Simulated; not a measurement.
# SiH₂ (singlet): correlated methods under varied settings at distance Si1–H2 = 3.293 Å

Aim: run SiH₂ (singlet) at one geometry under a spread of methods and options, and see what each costs and gives.

Computed with an electronic-structure code, Gaussian basis. Level: the settings change from run to run.

15 further runs of the same task are left out: 2 for a mislabelled method, 8 that didn't finish, 5 set aside as unsound or not needed.

## 1. The system

The geometry derives from a PBE0/def2-TZVP stationary point (not a proven minimum). One bond is set to the value named and the two fragments are kept rigid.

3 atoms, charge 0, spin multiplicity 1.

Atoms are counted from 1 here; the program's logs count them from 0.

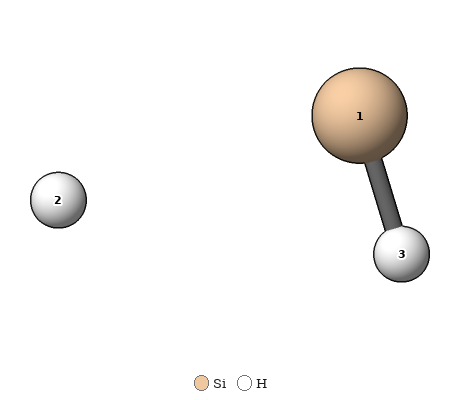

The structure; silicon light orange, hydrogen white; atoms are numbered from 1 in the order of the file.

## 2. NEVPT4(SD)(4,3)/cc-pVDZ

The input, in.yaml:

```yaml
crystal:
  periodic: [false, false, false]
  atoms:
    - {symbol: Si, position_ang: [0.000000, -0.112883, 0.042287]}
    - {symbol: H, position_ang: [0.000000, 2.190982, -2.310595]}
    - {symbol: H, position_ang: [0.000000, 0.954421, 1.132299]}
basis:
  gaussian: {orbitals: cc-pVDZ}
hamiltonian: {pseudopotentials: {relativity: scalar}}
correlation: {method: fic_nevpt4_sd, electrons: outside_noble_gas, active_space: {window: {electrons: 4, orbitals: 3}}}
accuracy: high
scf: {lower_state_search: full}
```

Run with:

```bash
dft run in.yaml --threads 1 --pin off --events-out ev --progress --plain --max-ram 2393MiB
```

Log:

```text
Functional definition: HF
  name "HF"
  cite "Fock, Z. Phys. 61, 126 (1930) doi:10.1007/BF01340294"
  parent pbe
  exchange = exact_x
  correlation = 0
518 factors; integrals over basis functions are off by at most 3.4e-9 eV
mean field evaluation 1: about -7900.2657 eV, gradient 1.4e1 eV
mean field evaluation 2: about -7900.2654 eV, gradient 1.4e1 eV
mean field evaluation 4: about -7902.0698 eV, gradient 1.4e0 eV
mean field evaluation 8: about -7902.0892 eV, gradient 3.7e-3 eV
mean field evaluation 16: about -7898.9045 eV, gradient 3.6e0 eV
mean field evaluation 32: about -7896.5787 eV, gradient 5.2e-3 eV
mean field evaluation 64: about -7896.5787 eV, gradient 2.5e-8 eV
mean field -7902.08918825 eV, -290.3964214398 hartree, gradient 7.3e-8 eV, S^2 0.000000; 4 other end points of the search recorded, 0 dependent functions left out; unrestricted orbitals would lower it
reference -7902.08918825 eV, -290.3964214398 hartree; 8, 8 occupied and 20, 20 virtual orbitals, 518 factors
state -7904.24501181 eV, -290.4756464941 hartree
state -7904.24501181 eV, -290.4756464941 hartree; corrected -7906.69609381 eV, -290.5657220964 hartree
state -7902.60583895 eV, -290.4154080029 hartree
state -7902.60583895 eV, -290.4154080029 hartree; corrected -7906.06945995 eV, -290.5426937267 hartree
state -7904.24501181 eV, -290.4756464941 hartree; corrected -7906.69609381 eV, -290.5657220964 hartree
Total energy: -7906.69609381 eV, -290.5657220964 hartree
Relativity: scalar
```

Wall time 1.1 s (1 thread of Arm Neoverse V1, shared host).

From the report: 9 determinants; active occupations 2.00, 1.46, 0.54.

## 3. MP2 on UHF/def2-SVP

The input, in.yaml:

```yaml
crystal:
  periodic: [false, false, false]
  atoms:
    - {symbol: Si, position_ang: [0.000000, -0.112883, 0.042287]}
    - {symbol: H, position_ang: [0.000000, 2.190982, -2.310595]}
    - {symbol: H, position_ang: [0.000000, 0.954421, 1.132299]}
basis:
  gaussian: {orbitals: def2-SVP}
magnetization: {spin_polarized: true, initial_magnetization: 0}
correlation: {method: mp2, electrons: valence}
scf: {lower_state_search: full}
output: {forces: true}
```

Same command.

Log:

```text
Functional definition: HF
  name "HF"
  cite "Fock, Z. Phys. 61, 126 (1930) doi:10.1007/BF01340294"
  parent pbe
  exchange = exact_x
  correlation = 0
273 factors; integrals over basis functions are off by at most 9.8e-4 eV
mean field evaluation 1: about -7882.8087 eV, gradient 1.0e1 eV
mean field evaluation 2: about -7882.8090 eV, gradient 1.0e1 eV
mean field evaluation 4: about -7884.6942 eV, gradient 9.7e-1 eV
mean field evaluation 8: about -7884.7150 eV, gradient 7.3e-3 eV
mean field evaluation 16: about -7884.7306 eV, gradient 3.3e-1 eV
mean field evaluation 32: about -7886.8125 eV, gradient 2.2e-2 eV
mean field evaluation 64: about -7886.7641 eV, gradient 2.5e-2 eV
mean field evaluation 96: about -7886.8098 eV, gradient 1.6e-1 eV
mean field evaluation 128: about -7886.7643 eV, gradient 1.4e-5 eV
mean field evaluation 160: about -7886.0697 eV, gradient 4.0e0 eV
mean field evaluation 192: about -7886.7643 eV, gradient 5.1e-5 eV
mean field -7886.81256991 eV, -289.8350160707 hartree, gradient 2.3e-6 eV, S^2 0.967439; 18 other end points of the search recorded, 0 dependent functions left out
5 core orbitals not correlated: weight in the atoms' cores, before any rotation towards them, 1.000 or more for the frozen orbitals, at most 0.000 for the correlated occupied ones
reference -7886.81256991 eV, -289.8350160707 hartree; 3, 3 occupied and 20, 20 virtual orbitals, 273 factors
second order -1.75155867 eV of doubles, -0.00000000 eV of singles
the calculation of the forces begins
Total energy: -7888.56412858 eV, -289.8993846644 hartree
Atom 0 at     0.000000    -0.112883     0.042287 Å, force     0.000000     0.155046    -0.061052 eV/Å
Atom 1 at     0.000000     2.190982    -2.310595 Å, force    -0.000000    -0.112060     0.122636 eV/Å
Atom 2 at     0.000000     0.954421     1.132299 Å, force    -0.000000    -0.042986    -0.061584 eV/Å
Dipole moment:    -0.000000    -0.006433     0.089730 e Å
```

It took 0.66 s on 1 thread of Arm Neoverse V1, shared host.

From the report: ⟨S²⟩ of the determinant 0.967 (pure singlet: 0.00). The determinant is far from a pure spin state, so its energy mixes those of several spin states (harmless only where they are near-degenerate, as at dissociation).

## 4. CASSCF(4,2)/def2-mTZVP

The input, in.yaml:

```yaml
crystal:
  periodic: [false, false, false]
  atoms:
    - {symbol: Si, position_ang: [0.000000, -0.112883, 0.042287]}
    - {symbol: H, position_ang: [0.000000, 2.190982, -2.310595]}
    - {symbol: H, position_ang: [0.000000, 0.954421, 1.132299]}
basis:
  gaussian: {orbitals: def2-mTZVP}
correlation: {active_space: {window: {electrons: 4, orbitals: 2}}}
accuracy: high
output: {forces: true}
```

Launched as before.

Log:

```text
Functional definition: HF
  name "HF"
  cite "Fock, Z. Phys. 61, 126 (1930) doi:10.1007/BF01340294"
  parent pbe
  exchange = exact_x
  correlation = 0
444 factors; integrals over basis functions are off by at most 3.7e-9 eV
mean field evaluation 1: about -7885.7140 eV, gradient 1.4e1 eV
mean field evaluation 2: about -7885.7145 eV, gradient 1.4e1 eV
mean field evaluation 4: about -7887.3362 eV, gradient 1.3e0 eV
mean field evaluation 8: about -7887.3537 eV, gradient 2.8e-4 eV
mean field evaluation 16: about -7878.2188 eV, gradient 8.8e0 eV
mean field evaluation 32: about -7886.2636 eV, gradient 1.2e1 eV
mean field -7887.35372529 eV, -289.8549031639 hartree, gradient 2.8e-8 eV, S^2 0.000000; 3 other end points of the search recorded, 0 dependent functions left out
reference -7887.35372529 eV, -289.8549031639 hartree; 8, 8 occupied and 20, 20 virtual orbitals, 444 factors
state -7887.35372529 eV, -289.8549031639 hartree
the calculation of the forces begins
Total energy: -7887.35372529 eV, -289.8549031639 hartree
Atom 0 at     0.000000    -0.112883     0.042287 Å, force    -0.000000     1.548486    -0.952934 eV/Å
Atom 1 at     0.000000     2.190982    -2.310595 Å, force     0.000000    -1.264932     1.334418 eV/Å
Atom 2 at     0.000000     0.954421     1.132299 Å, force     0.000000    -0.283554    -0.381484 eV/Å
Dipole moment:    -0.000000    -0.760993     0.905693 e Å
```

Wall time 0.63 s (1 thread of Arm Neoverse V1, shared host).

From the report: 1 determinant; active occupations 2.00, 2.00. With so small a space the active step adds no correlation: the energy is the mean field's.

## 5. CCSDT(Q) on UHF/cc-pVDZ

Edit in.yaml of step 4 so:

```diff
@@ -7,5 +7,6 @@
 basis:
-  gaussian: {orbitals: def2-mTZVP}
-correlation: {active_space: {window: {electrons: 4, orbitals: 2}}}
-accuracy: high
+  gaussian: {orbitals: cc-pVDZ}
+magnetization: {spin_polarized: true, initial_magnetization: 0}
+correlation: {method: ccsdt_q, electrons: outside_noble_gas}
+scf: {lower_state_search: off}
 output: {forces: true}
```

Same command.

Log:

```text
Functional definition: HF
  name "HF"
  cite "Fock, Z. Phys. 61, 126 (1930) doi:10.1007/BF01340294"
  parent pbe
  exchange = exact_x
  correlation = 0
these checks for a lower state are left out or cut short: starts, cluster_reference, orbital_swaps, neighbouring_geometries, increment
486 factors; integrals over basis functions are off by at most 2.0e-7 eV
mean field evaluation 1: about -7885.4944 eV, gradient 9.8e0 eV
mean field evaluation 2: about -7885.4950 eV, gradient 9.8e0 eV
mean field evaluation 4: about -7887.2944 eV, gradient 9.7e-1 eV
mean field evaluation 8: about -7887.3143 eV, gradient 1.5e-3 eV
mean field evaluation 16: about -7889.3948 eV, gradient 7.5e-1 eV
mean field evaluation 32: about -7889.4018 eV, gradient 1.7e-2 eV
mean field -7889.40189715 eV, -289.9301720915 hartree, gradient 6.3e-7 eV, S^2 0.968892; 2 other end points of the search recorded, 0 dependent functions left out
5 core orbitals not correlated: weight in the atoms' cores, before any rotation towards them, 1.000 or more for the frozen orbitals, at most 0.000 for the correlated occupied ones
reference -7889.40189715 eV, -289.9301720915 hartree; 3, 3 occupied and 20, 20 virtual orbitals, 486 factors
second order -1.78473589 eV of doubles, -0.00000000 eV of singles
cycle   1  -2.22617539 eV  change   -4.4e-1 eV  update   6.5e-2
cycle   2  -2.49886305 eV  change   -2.7e-1 eV  update   3.2e-2
cycle   3  -2.52078887 eV  change   -2.2e-2 eV  update   1.1e-2
cycle   4  -2.52589741 eV  change   -5.1e-3 eV  update   7.0e-3
cycle   5  -2.52682812 eV  change   -9.3e-4 eV  update   6.3e-3
cycle   6  -2.53024054 eV  change   -3.4e-3 eV  update   6.0e-3
cycle   7  -2.53744423 eV  change   -7.2e-3 eV  update   5.9e-3
cycle   8  -2.55458509 eV  change   -1.7e-2 eV  update   5.8e-3
cycle   9  -2.60026879 eV  change   -4.6e-2 eV  update   5.4e-3
cycle  10  -2.62442145 eV  change   -2.4e-2 eV  update   4.1e-3
cycle  11  -2.64743870 eV  change   -2.3e-2 eV  update   3.0e-3
cycle  12  -2.65199345 eV  change   -4.6e-3 eV  update   1.9e-3
cycle  13  -2.65711235 eV  change   -5.1e-3 eV  update   1.2e-3
cycle  14  -2.65320400 eV  change    3.9e-3 eV  update   7.0e-4
cycle  15  -2.65710610 eV  change   -3.9e-3 eV  update   5.8e-4
cycle  16  -2.65721557 eV  change   -1.1e-4 eV  update   2.5e-4
cycle  17  -2.65742326 eV  change   -2.1e-4 eV  update   1.4e-4
cycle  18  -2.65725998 eV  change    1.6e-4 eV  update   8.6e-5
cycle  19  -2.65721791 eV  change    4.2e-5 eV  update   4.5e-5
cycle  20  -2.65719687 eV  change    2.1e-5 eV  update   2.4e-5
cycle  21  -2.65720843 eV  change   -1.2e-5 eV  update   1.4e-5
cycle  22  -2.65720428 eV  change    4.2e-6 eV  update   7.0e-6
cycle  23  -2.65719960 eV  change    4.7e-6 eV  update   3.8e-6
cycle  24  -2.65719446 eV  change    5.1e-6 eV  update   2.4e-6
cycle  25  -2.65719253 eV  change    1.9e-6 eV  update   1.2e-6
cycle  26  -2.65719202 eV  change    5.1e-7 eV  update   7.4e-7
cycle  27  -2.65719202 eV  change   -5.3e-9 eV  update   5.1e-7
cycle  28  -2.65719176 eV  change    2.7e-7 eV  update   3.6e-7
cycle  29  -2.65719178 eV  change   -2.4e-8 eV  update   2.2e-7
cycle  30  -2.65719174 eV  change    3.7e-8 eV  update   1.8e-7
cycle  31  -2.65719169 eV  change    5.5e-8 eV  update   1.3e-7
cycle  32  -2.65719165 eV  change    3.6e-8 eV  update   7.9e-8
cycle  33  -2.65719162 eV  change    2.9e-8 eV  update   6.0e-8
cycle  34  -2.65719160 eV  change    2.1e-8 eV  update   4.6e-8
cycle  35  -2.65719160 eV  change    6.7e-9 eV  update   7.6e-8
cycle  36  -2.65719161 eV  change   -1.2e-8 eV  update   5.7e-8
cycle  37  -2.65719160 eV  change    7.7e-9 eV  update   4.0e-8
cycle  38  -2.65719160 eV  change    2.0e-9 eV  update   3.4e-8
cycle  39  -2.65719160 eV  change   -5.7e-9 eV  update   4.0e-8
cycle  40  -2.65719160 eV  change    5.8e-9 eV  update   3.5e-8
cycle  41  -2.65719160 eV  change   6.7e-10 eV  update   3.9e-8
cycle  42  -2.65719160 eV  change   -1.5e-9 eV  update   2.9e-8
cycle  43  -2.65719160 eV  change   -1.7e-9 eV  update   2.2e-8
cycle  44  -2.65719160 eV  change   -1.5e-9 eV  update   2.0e-8
cycle  45  -2.65719160 eV  change  -8.6e-10 eV  update   2.0e-8
cycle  46  -2.65719160 eV  change   8.4e-10 eV  update   1.7e-8
cycle  47  -2.65719160 eV  change    1.1e-9 eV  update   2.0e-8
cycle   1  -2.65719153 eV  update   6.9e-8
cycle   2  -2.65719150 eV  change    2.7e-8 eV  update   3.9e-8
cycle   3  -2.65719149 eV  change    9.6e-9 eV  update   2.4e-8
cycle   4  -2.65719150 eV  change   -4.6e-9 eV  update   2.1e-8
cycle   5  -2.65719152 eV  change   -1.7e-8 eV  update   2.0e-8
cycle   6  -2.65719156 eV  change   -4.9e-8 eV  update   1.9e-8
cycle   7  -2.65719162 eV  change   -5.8e-8 eV  update   1.7e-8
cycle   8  -2.65719168 eV  change   -5.8e-8 eV  update   1.5e-8
cycle   9  -2.65719172 eV  change   -4.3e-8 eV  update   1.2e-8
cycle  10  -2.65719175 eV  change   -2.7e-8 eV  update   8.8e-9
cycle  11  -2.65719176 eV  change   -1.4e-8 eV  update   5.6e-9
perturbative correction -0.01719290 eV, -0.0006318275 hartree
WARN: these amplitudes may be one of several solutions (largest doubles amplitude 0.71, level shift 0.00 eV)
the calculation of the forces begins
Total energy: -7892.07628182 eV, -290.0284539153 hartree
Atom 0 at     0.000000    -0.112883     0.042287 Å, force    -0.000000     0.206639    -0.527027 eV/Å
Atom 1 at     0.000000     2.190982    -2.310595 Å, force     0.000000    -0.369580     0.391964 eV/Å
Atom 2 at     0.000000     0.954421     1.132299 Å, force    -0.000000     0.162941     0.135063 eV/Å
Dipole moment:    -0.000000    -0.085460     0.136570 e Å
Checks for a lower state left out: starts, cluster_reference, orbital_swaps, neighbouring_geometries, increment
```

Run time: 23 s. Hardware: 1 thread of Arm Neoverse V1, shared host.

From the report: ⟨S²⟩ of the determinant 0.969 (pure singlet: 0.00); correlation -2.6744 eV; T1 0.085; largest double amplitude 0.71. The determinant is far from a pure spin state, so its energy mixes those of several spin states (harmless only where they are near-degenerate, as at dissociation). The report flags that the cluster equations may have other roots.

## 6. CCSDT(Q) on RHF/def2-SVP

The input, in.yaml:

```yaml
crystal:
  periodic: [false, false, false]
  atoms:
    - {symbol: Si, position_ang: [0.000000, -0.112883, 0.042287]}
    - {symbol: H, position_ang: [0.000000, 2.190982, -2.310595]}
    - {symbol: H, position_ang: [0.000000, 0.954421, 1.132299]}
basis:
  gaussian: {orbitals: def2-SVP}
magnetization: {spin_polarized: false}
correlation: {method: ccsdt_q, electrons: all}
scf: {lower_state_search: full}
output: {forces: true}
```

Launched as before.

Log:

```text
Functional definition: HF
  name "HF"
  cite "Fock, Z. Phys. 61, 126 (1930) doi:10.1007/BF01340294"
  parent pbe
  exchange = exact_x
  correlation = 0
409 factors; integrals over basis functions are off by at most 2.1e-7 eV
mean field evaluation 1: about -7882.8087 eV, gradient 1.4e1 eV
mean field evaluation 2: about -7882.8090 eV, gradient 1.4e1 eV
mean field evaluation 4: about -7884.6942 eV, gradient 1.4e0 eV
mean field evaluation 8: about -7884.7151 eV, gradient 4.5e-4 eV
mean field evaluation 16: about -7884.7157 eV, gradient 1.1e-1 eV
mean field evaluation 32: about -7879.2473 eV, gradient 1.2e-1 eV
mean field evaluation 64: about -7881.5644 eV, gradient 2.4e0 eV
mean field evaluation 96: about -7881.3036 eV, gradient 8.0e0 eV
mean field evaluation 128: about -7881.6590 eV, gradient 1.6e0 eV
mean field evaluation 160: about -7881.5520 eV, gradient 2.1e0 eV
mean field -7884.71505734 eV, -289.7579339053 hartree, gradient 6.7e-7 eV, S^2 0.000000; 4 other end points of the search recorded, 0 dependent functions left out; unrestricted orbitals would lower it
determinant -7884.71505734 eV, -289.7579339053 hartree, with singles and doubles -7889.38820754 eV, -289.9296690078 hartree
determinant -7879.24651328 eV, -289.5569686178 hartree, with singles and doubles -7884.78570708 eV, -289.7605302355 hartree
mean field evaluation 192: about -7884.6942 eV, gradient 9.7e-1 eV
mean field evaluation 224: about -7886.8125 eV, gradient 4.7e-2 eV
mean field evaluation 256: about -7886.7132 eV, gradient 8.8e-1 eV
mean field evaluation 288: about -7886.8137 eV, gradient 7.4e-2 eV
mean field evaluation 320: about -7886.8122 eV, gradient 7.1e-2 eV
unrestricted determinant -7886.81257951 eV, -289.8350164233 hartree, S^2 0.9674
reference -7884.71505734 eV, -289.7579339053 hartree; 8, 8 occupied and 20, 20 virtual orbitals, 409 factors
second order -3.07236499 eV of doubles, -0.00000000 eV of singles
cycle   1  -3.50334170 eV  change   -8.1e-1 eV  update   1.4e-1
cycle   2  -3.96702583 eV  change   -4.6e-1 eV  update   1.1e-1
cycle   3  -4.23834185 eV  change   -2.7e-1 eV  update   8.6e-2
cycle   4  -4.42645361 eV  change   -1.9e-1 eV  update   6.7e-2
cycle   5  -4.55688628 eV  change   -1.3e-1 eV  update   5.2e-2
cycle   6  -4.94664872 eV  change   -3.9e-1 eV  update   4.0e-2
cycle   7  -4.86247164 eV  change    8.4e-2 eV  update   6.5e-3
cycle   8  -4.88576435 eV  change   -2.3e-2 eV  update   8.8e-3
cycle   9  -4.90872389 eV  change   -2.3e-2 eV  update   4.8e-3
cycle  10  -4.91901089 eV  change   -1.0e-2 eV  update   1.2e-3
cycle  11  -4.91375858 eV  change    5.3e-3 eV  update   1.9e-3
cycle  12  -4.91152392 eV  change    2.2e-3 eV  update   6.0e-4
cycle  13  -4.91075687 eV  change    7.7e-4 eV  update   1.3e-4
cycle  14  -4.91163955 eV  change   -8.8e-4 eV  update   1.8e-4
cycle  15  -4.91158005 eV  change    6.0e-5 eV  update   3.5e-5
cycle  16  -4.91158457 eV  change   -4.5e-6 eV  update   1.4e-5
cycle  17  -4.91158089 eV  change    3.7e-6 eV  update   6.1e-6
cycle  18  -4.91158439 eV  change   -3.5e-6 eV  update   2.8e-6
cycle  19  -4.91158404 eV  change    3.4e-7 eV  update   1.4e-6
cycle  20  -4.91158294 eV  change    1.1e-6 eV  update   4.2e-7
cycle  21  -4.91158322 eV  change   -2.8e-7 eV  update   1.5e-7
perturbative correction -0.00843992 eV, -0.0003101614 hartree
WARN: these amplitudes may be one of several solutions (largest doubles amplitude 0.63, level shift 2.32 eV)
the calculation of the forces begins
Total energy: -7889.63508048 eV, -289.9387414209 hartree
Atom 0 at     0.000000    -0.112883     0.042287 Å, force     0.000000     0.337910    -0.378105 eV/Å
Atom 1 at     0.000000     2.190982    -2.310595 Å, force    -0.000000    -0.362315     0.384563 eV/Å
Atom 2 at     0.000000     0.954421     1.132299 Å, force    -0.000000     0.024405    -0.006459 eV/Å
Dipole moment:    -0.000000    -0.084858     0.146851 e Å
```

Run time: 57 s. Hardware: 1 thread of Arm Neoverse V1, shared host; peak memory 0.36 GiB.

From the report: correlation -4.9200 eV; T1 0.058; largest double amplitude 0.63. The report flags that the cluster equations may have other roots.

## 7. All runs side by side

Where basis and cores are those of an earlier FCI/cc-pVDZ run (-7892.0761 eV), and the state is the same kind, the miss against it is given. † marks a result that the program doubts.

| level | correlated | functions | energy (eV) | from FCI (meV) | time |
| --- | --- | --- | --- | --- | --- |
| NEVPT4(SD)(4,3)/cc-pVDZ (relativity set) | outside noble gas | 28 | -7906.6961 |  | 1.1 s |
| MP2 on UHF/def2-SVP | valence | 28 | -7888.5641 |  | 0.66 s |
| CASSCF(4,2)/def2-mTZVP |  | 28 | -7887.3537 |  | 0.63 s |
| CCSDT(Q) on UHF/cc-pVDZ † | outside noble gas | 28 | -7892.0763 | -0.2 | 23 s |
| CCSDT(Q) on RHF/def2-SVP † | all | 28 | -7889.6351 |  | 57 s |

## 8. Summary of results

| quantity | value |
| --- | --- |
| runs | 5 |
| quickest | CASSCF(4,2)/def2-mTZVP, 0.63 s |
| slowest | CCSDT(Q) on RHF/def2-SVP †, 57 s |

Total energies in different bases, with other cores or another treatment of relativity can't be set against each other. CCSDT(Q) on RHF/def2-SVP † took 90 times as long as CASSCF(4,2)/def2-mTZVP; the jobs differ in more than the method.
